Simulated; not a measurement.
# Angle-resolved view of trilayer T-ZrS2, part 2 of 3

Wanted: the bands by layer, the work function or ionisation potential, and valence spectra of trilayer T-ZrS2.

DFT, PBEsol, plane-wave PAW, default files, scalar-relativistic (the session's first sound run).

So far, gap on the k-mesh (eV): step 3 (relaxation) 0.876.

### 4. Bands by layer

The main run: bands along the zone's path, each state's share in the top and middle regions, the DOS and the planar potential.

Input file input.yaml:

```yaml
crystal:
  lattice:
    - [3.6299990409, -3.0e-10, 0.0]
    - [-1.8149995202, 3.1436713853, 0.0]
    - [0.0, 0.0, 29.61564]
  atoms:
    - { symbol: S, position: [0.3333333333, 0.6666666667, 0.7354968347] }
    - { symbol: Zr, position: [0.0, 0.0, 0.6867792862] }
    - { symbol: S, position: [0.6666666667, 0.3333333333, 0.6380526416] }
    - { symbol: S, position: [0.3333333333, 0.6666666667, 0.5486367342] }
    - { symbol: Zr, position: [0.0, 0.0, 0.5] }
    - { symbol: S, position: [0.6666666667, 0.3333333333, 0.4513632658] }
    - { symbol: S, position: [0.3333333333, 0.6666666667, 0.3619473584] }
    - { symbol: Zr, position: [0.0, 0.0, 0.3132207138] }
    - { symbol: S, position: [0.6666666667, 0.3333333333, 0.2645031653] }
kpoints:
  mp_grid: { grid: [12, 12, 1] }
scf:
  occupations: { method: fermi_dirac, width: 0.02 }
  n_extra_bands: 12
hamiltonian:
  xc: pbesol
  pseudopotentials: { kind: paw }
output:
  forces: true
  write_potential: true
  volumetric_format: []
  efg: { contact_densities: true }
  dos:
    projected: true
    de: 0.05
    e_range: [-30, 12]
    method: { smearing: { sigma: 0.12, scheme: gaussian } }
  eigenstates:
    kpoints:
      - [0.33333333, 0.33333333, 0.0]
      - [0.31666667, 0.31666667, 0.0]
      - [0.3, 0.3, 0.0]
      - [0.28333333, 0.28333333, 0.0]
      - [0.26666667, 0.26666667, 0.0]
      - [0.25, 0.25, 0.0]
      # [... 40 more points ...]
      - [0.36666667, 0.26666667, 0.0]
      - [0.35, 0.3, 0.0]
    e_range: [-8.0, 6.0]
    unfold:
      supercell_matrix: [[1, 0, 0], [0, 1, 0], [0, 0, 1]]
      layers:
        axis: 3
        edges: [0.12944, 0.337584, 0.426918, 0.573082, 0.662415, 0.87056]
```

Command:

```sh
$ dft run input.yaml --threads 4 --pin off --max-ram 10240MiB --backend cpu --events-out ev --progress --plain --runs-dir out
```

Numbers of over 12 decimals in the logs are rounded to 6 here.

Log:

```text
[...]
Zr: output.efg is read without spin–orbit coupling, which moves field gradients at and beside such atoms by some per cent and up to a factor of two; PAW files take it under magnetization.noncollinear and magnetization.spin_orbit
[...]
Crystal: 9 atoms, lattice volume = 337.960 Å³
Basis set: ecut = 420 eV, 6507 PW (Γ), exchange–correlation on 50×50×400 points (8 copies of the dense FFT grid, shifted against one another)
Bands: 48, of which v1, the nominal top of the filled ones, is band 36 counted from 1 (35 counted from 0)
Symmetry: 12 space group operations
[...]
k-points: 19 of 144
[...]
SCF iter   1: F=—  HF=-17709.390788 eV  |F-HF|=—  |Δ(HF+E_count)|=         —  Δρ=4.13e-3  dr2=1.29e-1  ethr=1.77e-3  ⟨swp⟩=6.9  Hψ=3896  notcnv=0  defer=2
[...]
SCF iter   9: F=-17709.372618 eV  HF=-17709.372618 eV  |F-HF|=1.44e-8  |Δ(HF+E_count)|=   5.53e-9  Δρ=1.17e-6  dr2=1.94e-8  ethr=1.39e-10  ⟨swp⟩=18.5  Hψ=7017  notcnv=0
SCF 1 converged in 9 iterations: F = -17709.372618 eV  dr2 = 1.94e-8
[...]
SCF converged after 9 iterations
Free energy (F): -17709.372618 eV
[...]
Internal energy: -17709.372618 eV  (E = F + TS)
E sigma→0 (E₀):  -17709.372618 eV
Fermi energy:    2.187538 eV
[...]
--- Forces (eV/Å), atoms counted from 1 ---
  atom   1  S      0.00000000    -0.00000000     0.07754532
  atom   2  Zr     0.00000000     0.00000000     0.08667501
  atom   3  S      0.00000000     0.00000000     0.01836187
  atom   4  S     -0.00000000    -0.00000000     0.01273001
  atom   5  Zr     0.00000000    -0.00000000     0.00000000
  atom   6  S      0.00000000     0.00000000    -0.01273001
  atom   7  S     -0.00000000    -0.00000000    -0.01836187
  atom   8  Zr    -0.00000000    -0.00000000    -0.08667501
  atom   9  S     -0.00000000     0.00000000    -0.07754532
  max |Σ_I F_I| component: 1.11e-16 eV/Å
--- PAW observables at the nuclei: V_zz in 10²¹ V/m², potentials from the cell's mean, atoms counted from 1 ---
  atom   1  S  V_zz =    -0.370597   η = 0.0000   by run symmetry: allowed
            electrostatic potential = -1628.399524 V   contact ρ = 19700.989833 e/Å³
  atom   2  Zr V_zz =    -1.372761   η = 0.0000   by run symmetry: allowed
            electrostatic potential = -5914.831813 V   contact ρ = 489715.050996 e/Å³
  atom   3  S  V_zz =    +0.211238   η = 0.0000   by run symmetry: allowed
            electrostatic potential = -1628.310863 V   contact ρ = 19701.346103 e/Å³
  atom   4  S  V_zz =    +0.207240   η = 0.0000   by run symmetry: allowed
            electrostatic potential = -1628.307239 V   contact ρ = 19701.343488 e/Å³
  atom   5  Zr V_zz =    -1.361818   η = 0.0000   by run symmetry: allowed
            electrostatic potential = -5914.847756 V   contact ρ = 489714.796443 e/Å³
  atom   6  S  V_zz =    +0.207240   η = 0.0000   by run symmetry: allowed
            electrostatic potential = -1628.307239 V   contact ρ = 19701.343488 e/Å³
  atom   7  S  V_zz =    +0.211238   η = 0.0000   by run symmetry: allowed
            electrostatic potential = -1628.310863 V   contact ρ = 19701.346103 e/Å³
  atom   8  Zr V_zz =    -1.372761   η = 0.0000   by run symmetry: allowed
            electrostatic potential = -5914.831813 V   contact ρ = 489715.050996 e/Å³
  atom   9  S  V_zz =    -0.370597   η = 0.0000   by run symmetry: allowed
            electrostatic potential = -1628.399524 V   contact ρ = 19700.989833 e/Å³
--- Band table (eV; the first three rows and the last of 19) ---
  k-point 0: bands = [... 32 lower, 1.5939, 1.6742, 1.6742, 1.7215, 3.2214, 3.2214, 3.2556, 3.2556, ... 8 higher]
  k-point 1: bands = [... 32 lower, 1.2371, 1.3771, 1.4732, 1.7566, 3.2819, 3.3287, 3.3628, 3.4813, ... 8 higher]
  k-point 2: bands = [... 32 lower, 0.9950, 1.1058, 1.2569, 1.6614, 3.2176, 3.2628, 3.2867, 4.0101, ... 8 higher]
  k-point 18: bands = [... 32 lower, -0.0784, -0.0784, 0.0096, 0.3142, 3.9387, 4.0146, 4.0709, 4.6326, ... 8 higher]
```

Wall time 16 s (4 threads of Intel Xeon 6975P-C (Granite Rapids), shared host); peak memory 1.1 GiB; 58 s of CPU time.

This step gave:

```
free energy                                                         : -17709.3726 eV
Fermi energy                                                        : 2.188 eV
gap on the k-mesh                                                   : 0.8480 eV
zero of energy                                                      : valence-band maximum
share of occupied states in no projected shell                      : 0.0062 of the occupied states in the window
ionisation potential, upper face                                    : 6.265 eV
upper vacuum level less the lowest empty level (Kohn–Sham affinity) : 5.417 eV
ionisation potential, lower face                                    : 6.265 eV
```

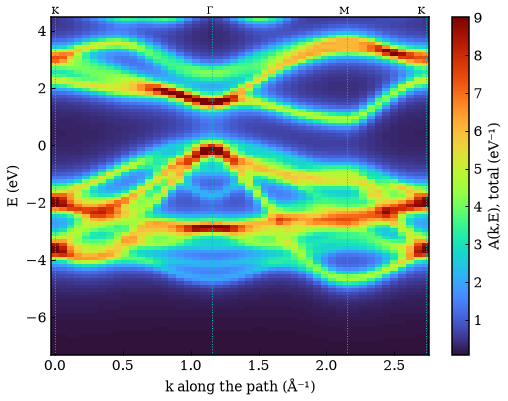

A(k,E), total over k along the path and E. Zero: valence-band maximum.

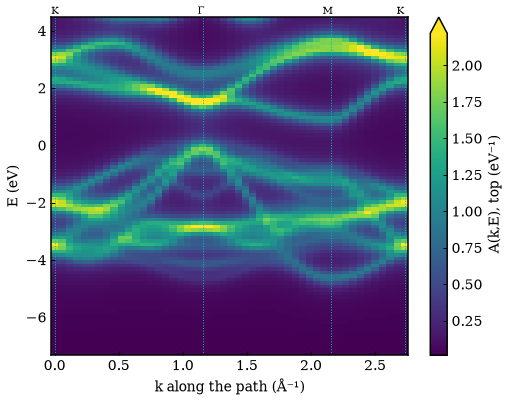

A(k,E), top over k along the path and E. Zero: valence-band maximum.

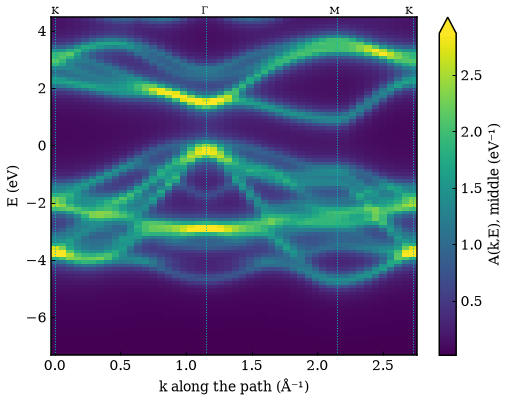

A(k,E), middle over k along the path and E. Zero: valence-band maximum.

Peaks of A(k,E) at the labelled points: for each region the eleven nearest the zero at most, each over 6 % of that point's highest, and the highest may be left out; weight and spread sum the levels within three half widths or 0.3 eV, so near peaks share levels. Peaks of the spectral function, the first 40 of 58 rows:

```csv
point,weight on,E (eV),A (1/eV),weight near the peak,rms spread of levels (eV)
K,total,-3.67,9.854,9,0.191
K,total,-2.01,9.344,9,0.218
K,total,2.27,5.156,3,0.054
K,total,3.03,7.368,6,0.133
K,top,-3.47,2.24,1.755,0.157
K,top,-2.01,2.198,1.938,0.188
K,top,2.27,1.404,0.806,0.046
K,top,3.05,2.137,1.626,0.118
K,middle,-3.73,3.557,2.772,0.202
K,middle,-2.11,2.511,2.107,0.148
K,middle,2.25,1.637,0.985,0.066
K,middle,2.91,2.151,2.299,0.314
Γ,total,-4.65,2.016,2,0.259
Γ,total,-4.15,2.235,2,0.259
Γ,total,-3.49,2.742,3,0.285
Γ,total,-2.87,9.685,6,0.03
Γ,total,-1.75,2.228,1,0
Γ,total,-0.85,2.722,3,0.281
Γ,total,-0.15,9.731,7,0.094
Γ,total,1.49,9.82,6,0.023
Γ,total,2.53,4.184,3,0.115
Γ,top,-4.63,0.335,0.458,0.236
Γ,top,-4.15,0.642,0.458,0.236
Γ,top,-3.49,0.656,0.404,0.295
Γ,top,-2.85,2.259,1.386,0.021
Γ,top,-1.75,0.48,0.21,0
Γ,top,-0.87,0.664,0.493,0.294
Γ,top,-0.13,1.846,1.242,0.079
Γ,top,1.49,2.662,1.639,0.019
Γ,top,2.49,0.952,0.635,0.101
Γ,middle,-4.67,0.742,0.457,0.147
Γ,middle,-3.47,0.923,1.846,0.238
Γ,middle,-2.89,3.155,1.961,0.03
Γ,middle,-1.75,0.656,0.296,0
Γ,middle,-0.21,2.871,2.289,0.113
Γ,middle,1.49,3.221,1.986,0.027
Γ,middle,2.61,1.187,0.882,0.135
M,total,-4.65,4.578,3,0.065
M,total,-2.59,7.474,7,0.196
M,total,-1.27,5.16,5,0.208
```

The DOS has structure finer than the step of the table below, so its rows give means over 2.5 eV, whole bins alone (the curve runs from -28.9 to 4.21 eV). Peaks (eV: height): total -26.89: 57.2, -11.39: 16.2, -2.69: 15.4, 3.51: 13.1; S 3p -3.49: 7.97, -2.59: 10.1, -2.19: 8.87, -1.29: 9.14; S 3s -11.39: 14.1; Zr 4d -11.69: 1.83, -2.69: 5.00, 1.71: 5.85, 3.51: 10.9; Zr 5s -12.09: 0.742, -4.09: 0.454, -3.49: 0.369, 3.51: 0.439.

* holds the states left over by the projection beside any projected weight of its own. The DOS by E, zero at the valence-band maximum; means over each step; values in states/eV/cell:

```csv
E (eV),total,S 3p,S 3s,Zr 4d,Zr 5s,Zr 5p*,Zr 4p
-27.5,7.20,0.107,0.0377,0.00994,0.0107,0,7.03
-25.0,0,0,0,0,0,0,0
-22.5,0,0,0,0,0,0,0
-20.0,0,0,0,0,0,0,0
-17.5,0,0,0,0,0,0,0
-15.0,0,0,0,0,0,0,0
-12.5,4.45,0.0490,3.56,0.434,0.353,0.0561,0
-10.0,0.347,0.00337,0.317,0.0163,0.00396,0.00734,0
-7.5,0,0,0,0,0,0,0
-5.0,2.22,1.51,0.0348,0.517,0.135,0.0263,0
-2.5,9.63,6.95,0.220,2.13,0.155,0.181,0
0.0,3.04,2.36,0.0351,0.559,0.0147,0.0690,0
2.5,6.65,1.19,0.0359,5.14,0.0915,0.200,0
```

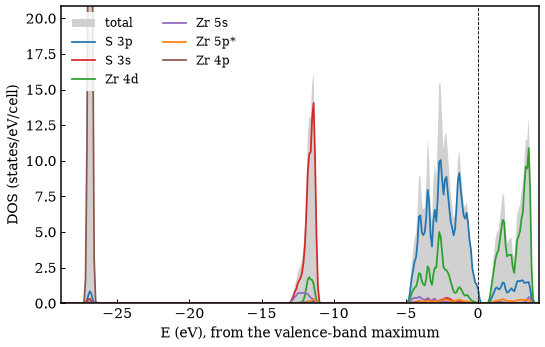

DOS, plotted against E. The peaks of deep states run off the scale.

Sums over each group's atoms; a table of it gives point samples, which can step over narrow peaks. The DOS of the group by E, zero at the valence-band maximum; 7 of 15 lines; values in states/eV:

```csv
E (eV),other layers: S 3p,other layers: S 3s,layer 1: S 3p,layer 3: S 3p,middle: Zr 4d,layer 2: Zr 4d,other layers: Zr 4d
-10,0,0,0,0,0,0,0
-5,0.0298,4.7e-4,0.00251,0.00428,0.00946,0.00271,0.00271
0,0.683,0.00465,0.124,0.114,0.00473,0.0137,0.0137
```

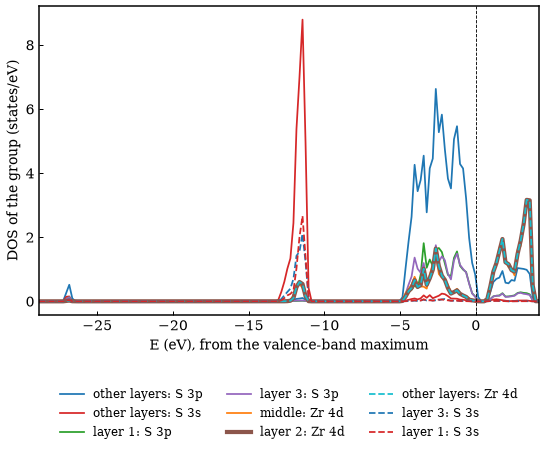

DOS of the group, plotted against E.

Simulated valence spectra by photon energy, shown to 13 eV, since a deeper line would dwarf them at some energies; the 100 % can be that line's tail at the edge; this run's widths, added to any smearing of the DOS itself: Gaussian 0.45 eV, Lorentzian 0.2 eV plus 0.08 an eV of depth. Intensity against binding energy, zero at the valence-band maximum; values in % of the maximum within 13 eV:

```csv
binding energy (eV),21.2 eV,100 eV,250 eV,1486.7 eV,5950 eV
0,11.6,16.6,14.6,7.70,2.55
2,76.4,85.7,82.3,48.5,16.2
4,48.7,44.0,48.1,33.0,12.5
6,2.58,3.26,3.49,3.60,2.49
8,0.790,2.68,2.83,4.37,4.00
10,0.392,9.72,9.73,16.2,16.0
12,-,47.1,47.6,81.5,82.7
```

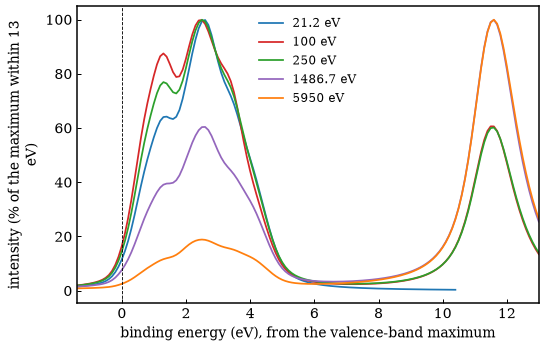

Intensity against binding energy.

Maxima picked by a test of local sharpness, so broad peaks and shoulders can be missing; peaks within 0.45 eV of a curve's cut are left out. Valence peaks, by row:

```csv
photon energy (eV),binding energy (eV),height (% of the maximum within 13 eV),main shell,its share (%)
21.2,2.569,100,S 3p,52.89
21.2,1.369,64.29,S 3p,74.32
100,26.87,7.818,Zr 4p,82.9
100,11.52,60.83,S 3s,97.86
100,2.469,100,S 3p,95.46
100,1.269,87.52,S 3p,97.57
250,26.87,47.51,Zr 4p,97.49
250,11.57,60.33,S 3s,90.9
250,2.519,100,S 3p,75.14
250,1.319,77.01,S 3p,87.96
1487,26.87,207,Zr 4p,99.47
1487,11.57,100,S 3s,92.35
1487,2.569,60.53,S 3p,48.21
5950,26.87,191.6,Zr 4p,99.54
5950,11.57,100,S 3s,95.04
5950,2.469,18.87,S 3p,32.73
```

From the valence-band maximum. The planar mean, electrostatic potential by z:

```csv
z (Å),"planar mean, electrostatic potential (eV)"
0.0,6.27
2.5,6.27
5.0,6.26
7.5,-2.94
10.0,-6.49
12.5,3.41
15.0,-12.6
17.5,5.02
20.0,-11.1
22.5,1.99
25.0,6.26
27.5,6.27
```

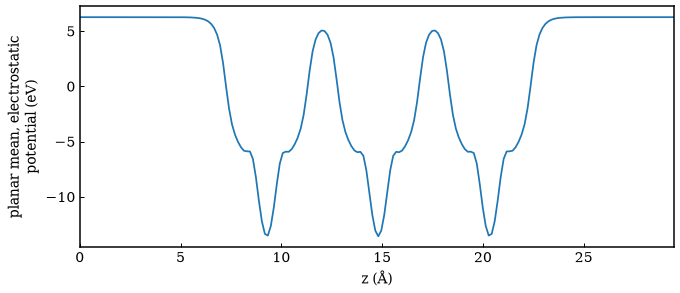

Planar mean, electrostatic potential against z.

The intensity has structure finer than the step of the table below, so its rows give means over 2.5 eV, whole bins alone (the curve runs from -28.9 to 1.41 eV). Peaks (eV: height): S K-beta -2.39: 99.9; S K-beta, E along x -2.59: 103; S K-beta, E along y -2.59: 103; S K-beta, E along z -2.19: 106; S L2,3 -11.59: 99.7.

Shapes are the site's partial DOS without matrix elements, which overweights lines from ligand s bands. Table of intensity by emission energy less the core level's binding energy, zero at the valence-band maximum; means over each step; values in % of the unpolarised maximum:

```csv
emission energy less the core level's binding energy (eV),S K-beta,"S K-beta, E along x","S K-beta, E along y","S K-beta, E along z","S L2,3",Zr L-beta2
-27.5,0.789,0.805,0.805,0.757,0.522,0.531
-25.0,0.480,0.500,0.500,0.441,0.354,0.546
-22.5,0.222,0.226,0.226,0.214,0.313,0.601
-20.0,0.212,0.213,0.213,0.210,0.487,0.841
-17.5,0.265,0.264,0.264,0.267,0.998,1.40
-15.0,0.400,0.388,0.388,0.424,3.46,3.29
-12.5,0.970,0.837,0.837,1.24,48.7,13.0
-10.0,1.20,1.14,1.14,1.33,21.7,10.2
-7.5,2.63,2.69,2.69,2.52,2.07,8.35
-5.0,26.0,26.7,26.7,24.4,1.57,37.6
-2.5,88.9,91.2,91.2,84.1,4.62,85.2
0.0,36.4,33.0,33.0,43.3,0.867,25.4
```

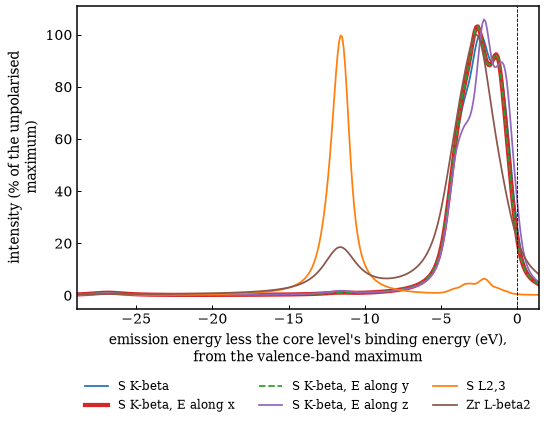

Intensity against emission energy less the core level's binding energy.

Sums over each group's atoms; left-over states aren't shared out by site. Site centres, by row:

```csv
group,element,shell,occupied states,centre of occupied part (eV),centre up to the window's top (eV)
layer 1,S,3s,1.746,-11.16,-11.04
layer 1,S,3p,4.529,-2.545,-1.991
layer 2,Zr,5s,0.5523,-8.498,-7
layer 2,Zr,4p,5.862,-26.87,-26.87
layer 2,Zr,4d,2.764,-4.051,0.09914
layer 3,S,3s,1.748,-11.2,-11.05
layer 3,S,3p,4.53,-2.678,-2.148
middle,Zr,5s,0.5538,-8.541,-6.961
middle,Zr,4p,5.86,-26.87,-26.87
middle,Zr,4d,2.771,-4.055,0.08932
other layers,S,3s,6.986,-11.2,-11.04
other layers,S,3p,18.11,-2.647,-2.105
other layers,Zr,5s,0.5523,-8.498,-7
other layers,Zr,4p,5.862,-26.87,-26.87
other layers,Zr,4d,2.764,-4.051,0.09914
```

Shapes are the site's partial DOS without matrix elements, which overweights lines from ligand s bands. Emission peaks, by row:

```csv
line,energy (eV),height (%)
S K-beta,-2.419,100
S K-beta,-1.369,90.88
"S K-beta, E along x",-2.619,103.3
"S K-beta, E along x",-1.419,92.51
"S K-beta, E along y",-2.619,103.3
"S K-beta, E along y",-1.419,92.51
"S K-beta, E along z",-2.169,106
"S K-beta, E along z",-1.019,89.47
"S L2,3",-11.57,100
"S L2,3",-2.169,6.405
Zr L-beta2,-11.62,18.55
Zr L-beta2,-2.719,100
```

Recipe: projected DOS times atomic cross section and asymmetry factor (linear light, 0° from the polarisation), occupied states only, Fermi edge at 300 K, a Lorentzian width of 0.2 eV growing by 0.08 eV per eV of binding energy, and a resolution of 0.45 eV. Each atom is damped by exp[−depth/(λ cos θ)], θ = 75° from the normal, λ from the universal curve. Curves are cut 10 eV under the photon energy, above any shell that the free atom's threshold puts out of reach, or at the lower edge of the window: 10.4 eV at 21.2 eV, 28.9 eV at 100 eV, 28.9 eV at 250 eV, 28.9 eV at 1486.7 eV and 28.9 eV at 5950 eV. A star in tables and legends marks shells that hold the states left over by the projection (0.6 % of the filled ones), a stand-in for orbitals that the files don't project on. Matrix elements of the solid and inelastic losses aren't modelled, nor non-dipole terms, which matter above 3 keV.

Share of each shell in the spectrum's area (%), by photon energy:

```csv
shell,21.2 eV,100 eV,250 eV,1486.7 eV,5950 eV
S 3s,0.0,28.2,21.3,20.6,25.4
S 3p,61.2,66.7,43.3,9.8,2.5
Zr 5s,0.0,0.4,0.4,0.7,1.7
Zr 4p,0.0,4.3,24.7,62.1,68.6
Zr 4d,38.6,0.5,10.2,6.6,1.6
```

Cross sections used, in Mb an electron:

```csv
shell,21.2 eV,100 eV,250 eV,1486.7 eV,5950 eV
S 3s,-,0.12,0.029,9.8e-4,3.4e-5
S 3p,1.1,0.13,0.026,2.5e-4,2.5e-6
Zr 5s,0.033,0.016,0.0044,2.2e-4,1.5e-5
Zr 4p,-,0.067,0.038,0.0024,8.2e-5
Zr 4d,5.5,0.029,0.033,5.6e-4,4.9e-6
```

Regions along c: top from 19.6 to 25.8 Å, middle from 12.6 to 17.0 Å.

States with weight above 0.08 nearest the zero at K of the zone, within the window kept, -4.8 to 4.5 eV (levels that the program groups as degenerate share a row):

```csv
E (eV),"weight, total","weight, top","weight, middle"
-2.14,2.00,0.44,0.69
-2.14,1.00,0.20,0.42
-1.99,2.00,0.62,0.14
-1.83,2.00,0.29,0.81
-1.75,1.00,0.26,0.04
-1.44,1.00,0.12,0.46
2.18,1.00,0.17,0.55
2.26,1.00,0.40,0.00
2.31,1.00,0.23,0.44
2.88,2.00,0.39,0.96
```

States with weight above 0.08 nearest the zero at Γ of the zone, within the window kept, -4.8 to 4.5 eV (levels that the program groups as degenerate share a row):

```csv
E (eV),"weight, total","weight, top","weight, middle"
-1.74,1.00,0.21,0.30
-0.89,1.00,0.29,0.08
-0.29,2.00,0.21,1.16
-0.16,2.00,0.54,0.00
-0.08,2.00,0.34,0.72
-0.04,1.00,0.15,0.40
1.47,2.00,0.32,1.20
1.50,2.00,0.82,0.00
1.52,2.00,0.50,0.79
2.37,1.00,0.22,0.34
```

States with weight above 0.08 nearest the zero at M of the zone, within the window kept, -4.8 to 4.5 eV (levels that the program groups as degenerate share a row):

```csv
E (eV),"weight, total","weight, top","weight, middle"
-2.30,1.00,0.14,0.34
-1.89,1.00,0.24,0.30
-1.32,1.00,0.29,0.08
-1.32,1.00,0.15,0.51
-1.10,1.00,0.29,0.01
-0.95,1.00,0.15,0.43
-0.79,1.00,0.16,0.39
0.85,1.00,0.21,0.43
0.93,1.00,0.33,0.02
0.97,1.00,0.15,0.45
```

The largest force component on a free atom is 0.087 eV/Å. The relaxation held a dispersion term that this run leaves out, so the two needn't agree; the term doesn't enter the levels.

(Continued in part 3 of 3.)

[Logs are printed without paths, hosts, clocks, repeated set-up lines and the standing remarks that a program may print on its own settings, such as how far it seeks lower states.]

[Hosts, paths, dates, database ids (printed as entryN), source tags and the programs' standing remarks are cut or masked in the printed files.]

[Maps of the electrostatic potential energy from the program leave out the sawtooth potential of an applied field or a dipole correction, so their vacuum need not be flat; work functions include it.]
